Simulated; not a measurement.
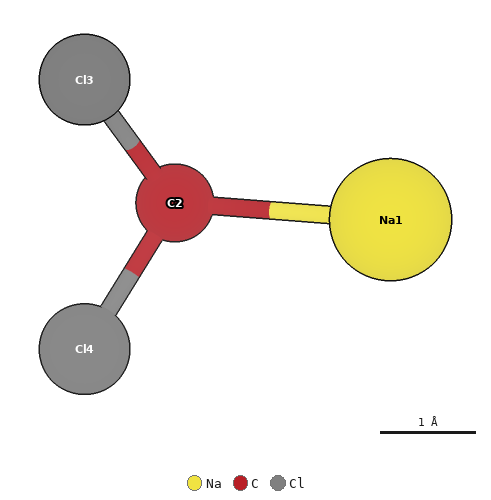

Figure 1. The structure as given in the input (ball-and-stick view, seen at a tilt; atoms are numbered from 1 in the order of the input). Sticks mark near contacts. Bond lengths as drawn: C–Cl 1.83 Å and C–Na 2.42 Å.

## Single-point calculation, with input and output: CCl₂Na (charge −1)

System: CCl₂Na, charge −1.
Method: RKS wB97M-V/def2-TZVPPD.

The geometry comes from this level: PBE0-D4/def2-TZVPD.

**Input**
```yaml
crystal:
  periodic: [false, false, false]
  atoms:
    - {symbol: Na, position_ang: [-2.176494, -0.012335, -0.350707]}
    - {symbol: C, position_ang: [0.235528, -0.182922, -0.402963]}
    - {symbol: Cl, position_ang: [0.888068, -1.239120, 0.935435]}
    - {symbol: Cl, position_ang: [1.052897, 1.434378, -0.181766]}
basis:
  gaussian: {orbitals: "def2-TZVPPD.json"}
total_charge: -1
hamiltonian: {xc: {name: wB97M-V}}
```

Launched with:
```bash
dft run in.yaml --threads 2 --pin off --events-out ev --progress --plain --max-ram 4352MiB
```

**What the program printed**
```
Functional definition: wB97M-V
  name "wB97M-V"
  cite "Mardirossian & Head-Gordon, J. Chem. Phys. 144, 214110 (2016) doi:10.1063/1.4952647"
  cite "Becke, J. Chem. Phys. 107, 8554 (1997) doi:10.1063/1.475007"
  cite "Vydrov & Van Voorhis, J. Chem. Phys. 133, 244103 (2010) doi:10.1063/1.3521275"
  # Of w^i u^j: cxij and so on, Table III.
  parameter omega = 0.3/bohr
  parameter cx = 0.15
  parameter cx01 = 1.007
  parameter cx10 = 0.259
  parameter css00 = 0.443
  parameter css04 = -1.437
  parameter css10 = -4.535
  parameter css20 = -3.390
  parameter css43 = 4.278
  parameter cos00 = 1.000
  parameter cos10 = 1.358
  parameter cos20 = 2.924
  parameter cos21 = -8.812
  parameter cos60 = -1.390
  parameter cos61 = 9.142
  parameter b = 6.0
  parameter c = 0.01
  gx(w, u) = 1 - cx + cx01*u + cx10*w
  gss(w, u) = css00 + css04*u^4 + css10*w + css20*w^2 + css43*w^4*u^3
  gos(w, u) = cos00 + cos10*w + (cos20 + cos21*u)*w^2 + (cos60 + cos61*u)*w^6
  exchange = spin_sum(e_x_unif_sr(omega)*gx(b97_w, b97_u_x)) + cx*exact_x_sr(omega) + exact_x_lr(omega)
  correlation = spin_sum(e_c_pw_mod_same_spin*gss(b97_w, b97_u_same))
      + integral(e_c_pw_mod_opposite_spin*gos(b97_w_opposite, b97_u_opposite)) + vv10(b, c)
1146 factors; their error is unknown
298 factors; integrals over basis functions are off by at most 3.7e-5 eV
mean field evaluation 1: about -30490.3889 eV, gradient 3.4e1 eV
mean field evaluation 2: about -30481.0463 eV, gradient 7.5e1 eV
mean field evaluation 4: about -30495.6598 eV, gradient 6.0e0 eV
mean field evaluation 8: about -30495.7758 eV, gradient 7.7e-1 eV
mean field evaluation 16: about -30495.8341 eV, gradient 3.3e-3 eV
mean field -30495.83409142 eV, -1120.7012320407 hartree, gradient 8.4e-5 eV, S^2 0.000000; 0 other end points of the search recorded, 0 dependent functions left out
reference -30495.83418492 eV, -1120.7012354772 hartree; 26, 26 occupied and 148, 148 virtual orbitals, 1146 factors
Total energy: -30495.83418492 eV, -1120.7012354772 hartree
```

**Key numbers**

- outcome: converged
- total energy: −30495.8342 eV
- SCF solution under orbital rotations: stable
- hardware: 2 threads of Intel Xeon @ 2.50GHz, 11 GiB of memory available, shared host
- wall time: 12 s (CPU time 22 s)
- peak memory: 0.46 GiB
